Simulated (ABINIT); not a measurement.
MgO (P6_3/mmc), treated twice.

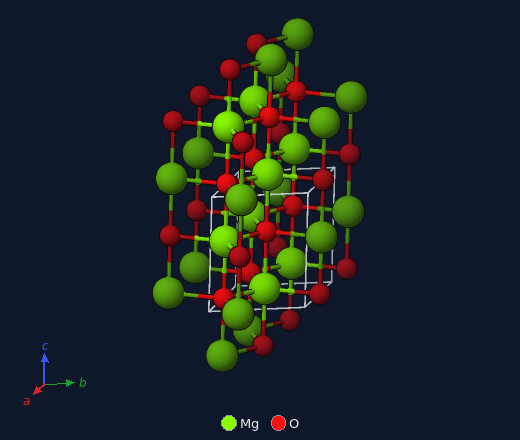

The structure (magnesium green, oxygen red). 2×1×2 cells are drawn. Some periodic images of atoms are drawn too.

The structure is hexagonal, space group P6_3/mmc (No. 194). Conventional cell: a = 3.486 Å, b = 3.486 Å, c = 4.178 Å, α = 90.00°, β = 90.00°, γ = 120.00°. Nearest to Mg lie 5 O at 2.01 to 2.09 Å. Nearest to O lie 5 Mg at 2.01 to 2.09 Å. Farther neighbours and most contacts between anions are not listed.

```
Mg O
1.0
     3.48638    0.00000    0.00000
    -1.74319    3.01929    0.00000
     0.00000    0.00000    4.17804
Mg O
2 2
Cartesian
  1.7432 1.0064 3.1335
  0.0000 2.0129 1.0445
  1.7432 1.0064 1.0445
  0.0000 2.0129 3.1335
```

The cell and positions are those that the Materials Project relaxed with its own functionals (PBE, PBE+U or r2SCAN), kept fixed. This is not the form that MgO usually takes at ambient conditions.

The first (ABINIT, G0W0 on PBEsol, norm-conserving files, 3×3×4 mesh, 167 bands, screening to 179.6 eV, Godby-Needs plasmon pole) moved the gap on the mesh from 3.34 eV to 5.48 eV.

Question: What gap does the second give (ABINIT, G0W0 on PBEsol, norm-conserving files, 3×3×4 mesh, 167 bands, screening to 179.6 eV, contour deformation)?

5.46 eV, that is −0.02 eV from the first. These two treatments agree here; that need not hold for other pole counts or grids.

The 3×3×4 mesh is coarse for this cell, which bears on the long-range parts of exchange and screening.

Wall times in the study that this comes from, which may hold more runs than are used here (ABINIT, PBEsol, MgO, 4 atoms, cutoff 38 Ha), all on 8 MPI ranks of Arm Neoverse V2, shared host:

| run | k-mesh | bands | screening cutoff | frequencies | wall time |
| --- | --- | --- | --- | --- | --- |
| SCF | 6×6×6 | – | – | – | 11 s |
| states at fixed density | 3×3×4 | 175 | – | – | 51 s |
| screening | 3×3×4 | 167 | 6.6 Ha | plasmon pole | 19 s |
| G0W0 self-energy | 3×3×4 | 167 | 6.6 Ha | plasmon pole | 2.3 min |
| screening | 3×3×4 | 167 | 6.6 Ha | – | 36 s |
| G0W0 self-energy | 3×3×4 | 167 | 6.6 Ha | contour deformation | 92 s |

Each time is that of one step. Some steps read the files of earlier runs, which need not all be listed here.

[Paths, hosts, dates, memory and timing lines, banners, echoed tables and standing remarks are left out of the program output.]

[Logs are printed without paths, hosts, clocks, repeated set-up lines and the standing remarks that a program may print on its own settings, such as how far it seeks lower states.]

[Runs of the session that timed out or met a known fault of the program may be left out.]

[Hosts, paths, dates, database ids (printed as entryN), source tags and the programs' standing remarks are cut or masked in the printed files.]

[G0W0 gaps are taken among the corrected bands and points alone; a level outside them can change the order at an edge.]

[Where the unnamed code stands beside ABINIT at settings called matched, ABINIT's density can come from a denser mesh and the files from another edition; pairs whose starting gaps differed by over 0.03 eV were left out, so agreement reads better than it is.]
